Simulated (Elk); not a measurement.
# CdSe (Cadmoselite): convergence and level of theory in optics, part 2 of 2

How far do the settings move the optical read-outs of CdSe (Cadmoselite)? The cell comes from an older database entry, whose edges can differ from later determinations, mostly by under a per cent.

Elk 11.2.3 (patched build); DFT, LDA, all-electron APW+lo, Dirac cores, scalar-relativistic bands, independent-particle optical response without local fields.

So far. Step 7 (Functional PBE): ε∞ goes from 15.7 to 9.35, at about the same cost with the bands' step included (this step alone took 2.5 s, against 2.5 s). Step 8 (Ground state with TB-mBJ): With TB-mBJ the gap on the mesh is 2.18 eV, against 0.43 eV in the first ground state.

The database entry behind the starting cell differs from later determinations by our own check (inner coordinate of an old entry), so it need not match the best structure at ambient conditions.

## (9) Functional TB-mBJ (continued)

Level of this step: DFT, mBJ, all-electron APW+lo, Dirac cores, scalar-relativistic bands, independent-particle optical response without local fields (Elk).

The Im ε, E ∥ x has structure finer than the step of the table below, so its rows give means over 1 eV, whole bins alone (the curve runs from 0 to 16.0 eV). Peaks (eV: height): base run 0.4: 12.0, 1.5: 3.13, 4.4: 9.18, 6.0: 9.64; functional TB-mBJ 5.4: 7.49, 6.9: 7.85.

The runs together, line E ∥ x. Table of Im ε, E ∥ x by photon energy; means over each step:

```
photon energy (eV)  base run  functional TB-mBJ
                 1      2.53             0.0519
                 2      2.72              0.341
                 3      4.96               1.11
                 4      7.50               2.69
                 5      6.65               5.69
                 6      7.99               6.04
                 7      6.40               7.01
                 8      3.67               6.00
                 9      2.27               3.23
                10      1.54               2.18
                11      1.35               1.34
                12     0.849               1.28
                13     0.812              0.863
                14     0.821              0.847
                15     0.684              0.779
```

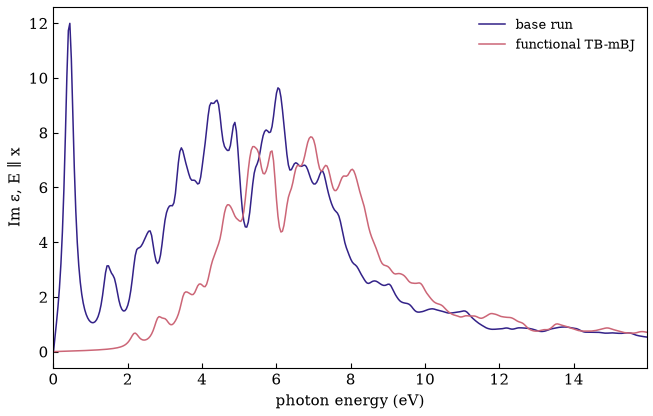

Im ε, E ∥ x, plotted against photon energy.

ε∞ goes from 15.7 to 5.08, at 3.9 times the base run's time with the bands' step included (this step alone took 2.7 s, against 2.5 s).

## (10) RPA with local fields, TB-mBJ

Local fields let the induced charge screen the field inside the cell, which as a rule lowers ε, most along directions where the density is uneven.

This step: DFT, mBJ, all-electron APW+lo, Dirac cores, scalar-relativistic bands, RPA, optical limit (Elk 11.2.3 (patched build)).

Contents of elk.in:

```
tasks
  320

fxctype
  1

gmaxrf
  2.0

optcomp
  1 1
  3 3

xctype
  100 208 12

metagga
  .true.

nempty
  9

lorbcnd
  .true.

rgkmax
  7.0

swidth
  0.0055124

wplot
  400 100 0
  0.0 0.58799

sppath
  './'

avec
  8.125822335920 0.000000000000 0.000000000000
  -4.062911167960 7.037168569546 0.000000000000
  0.000000000000 0.000000000000 13.265877394873

atoms
  2
  'Cd.in'
  2
  0.666666666667 0.333333333333 0.500000000000   0.000 0.000 0.000
  0.333333333333 0.666666666667 0.000000000000   0.000 0.000 0.000
  'Se.in'
  2
  0.666666666667 0.333333333333 0.885000000000   0.000 0.000 0.000
  0.333333333333 0.666666666667 0.385000000000   0.000 0.000 0.000

ngridk
  9 9 4
```

Started as:

```console
$ OMP_NUM_THREADS=4 elk
```

Log:

```text
┌─────────────────────────────────┐
│ Elk code version 11.2.3 started │
└─────────────────────────────────┘

Info(readinput): parameters set by metagga option
 lmaxi : 2
 gmaxvr :    16.00000000
 nrmtscf :    3.000000000
 msmgmt : 4
 epspot :    1000000.000
 epsengy :   0.1000000000E-05
 rminall :   0.1000000000E-04

┌────────────────────┐
│ Current task : 320 │
└────────────────────┘
Info(checkmt): changed muffin-tin radius of species 1 (Cd) from   2.6000 to   2.5393
Info(checkmt): changed muffin-tin radius of species 2 (Se) from   2.4000 to   2.3440

Info(findsymcrys): atomic basis shift (lattice) :
  0.3333333333      0.6666666667      0.5000000000
See GEOMETRY.OUT for new atomic positions
```

Elapsed: 8.8 min, on 4 threads of Arm Neoverse V2, shared host; peak memory 0.33 GiB.

The run was cut off at its time limit.

## (11) Bootstrap kernel, TB-mBJ

This step: DFT, mBJ, all-electron APW+lo, Dirac cores, scalar-relativistic bands, linear-response TDDFT with the bootstrap kernel, optical limit (Elk 11.2.3 (patched build)).

Edit elk.in of step 10 so:

```diff
@@ -4,3 +4,3 @@
 fxctype
-  1
+  210
```

Started as:

```console
$ OMP_NUM_THREADS=4 elk
```

Log:

```text
┌─────────────────────────────────┐
│ Elk code version 11.2.3 started │
└─────────────────────────────────┘

Info(readinput): parameters set by metagga option
 lmaxi : 2
 gmaxvr :    16.00000000
 nrmtscf :    3.000000000
 msmgmt : 4
 epspot :    1000000.000
 epsengy :   0.1000000000E-05
 rminall :   0.1000000000E-04

Info(elk): several copies of Elk may be running in this path
(this could be intentional, or result from a previous crash,
 or arise from an incorrect MPI compilation)

┌────────────────────┐
│ Current task : 320 │
└────────────────────┘
Info(checkmt): changed muffin-tin radius of species 1 (Cd) from   2.6000 to   2.5393
Info(checkmt): changed muffin-tin radius of species 2 (Se) from   2.4000 to   2.3440

Info(findsymcrys): atomic basis shift (lattice) :
  0.3333333333      0.6666666667      0.5000000000
See GEOMETRY.OUT for new atomic positions
```

Elapsed: 8.8 min, on 4 threads; peak memory 0.33 GiB.

The run was cut off at its time limit.

## (12) The ladder

Missteps, static runs and runs along another axis are left out of this table.

Times include the step that made the bands; memory is that of the last step alone.

Times are for 4 threads of Arm Neoverse V2, shared host. The series side by side:

```
no.                    run  electronic dielectric constant ε∞, mean over x, y and z (by symmetry where fewer were run)     time  memory (GiB)
  1  independent particles                                                                                       15.72     52 s          0.05
  2         functional PBE                                                                                       9.350     61 s          0.05
  3      functional TB-mBJ                                                                                       5.081  3.4 min          0.09
```

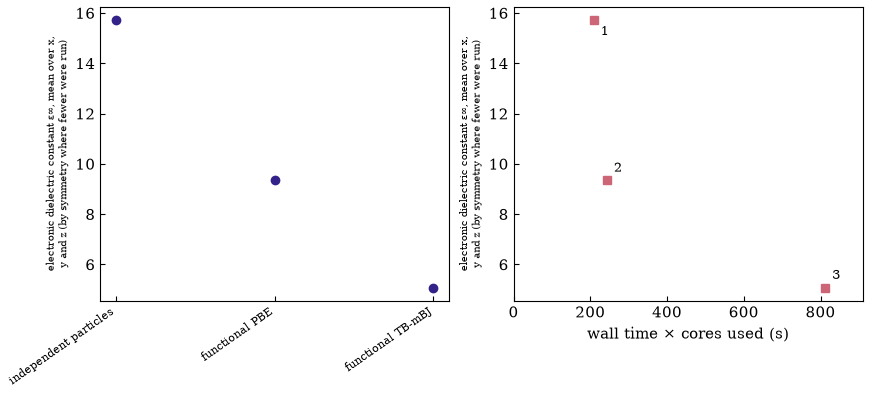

The series as plots; the last panel sets the first result against cost, with the runs numbered as in the table.

## (13) Results

| Quantity | Value |
| --- | --- |
| electronic dielectric constant ε∞, mean over x, y and z (by symmetry where fewer were run) (independent particles) | 15.7 |

What this shows: ε∞ moves most in “functional TB-mBJ” (-68 %) and “functional PBE” (-41 %). On the mesh the gap is 0.43 eV and the least direct gap 0.43 eV. With PBE the gap on the mesh is 0.69 eV, against 0.43 eV in the first ground state. With TB-mBJ the gap on the mesh is 2.18 eV, against 0.43 eV in the first ground state. Across the runs of step 12 the electronic dielectric constant ε∞, mean over x, y and z (by symmetry where fewer were run) runs from 5.08 (functional TB-mBJ) to 15.7 (independent particles), while the wall time spans a factor of 3.9. Excitons and phonon-assisted transitions are missing, and so are local fields; LDA gaps are as a rule too small, which pulls the onset down and ε∞ up. In the base run the sum runs over mesh points 0.22 Å⁻¹ apart with no interpolation, so peaks are partly noise of the mesh; over so small a direct gap single mesh points weigh heavily, so ε∞, n and their changes from run to run can be far off. Besides steps told in other documents, this task had 4 steps that ran out of time; those not told in a step above aren't shown.

[Machine, clock and banner lines and Python warnings are left out of the logs.]

[Logs are printed without paths, hosts, clocks, repeated set-up lines and the standing remarks that a program may print on its own settings, such as how far it seeks lower states.]

[Hosts, paths, dates, database ids (printed as entryN), source tags and the programs' standing remarks are cut or masked in the printed files.]
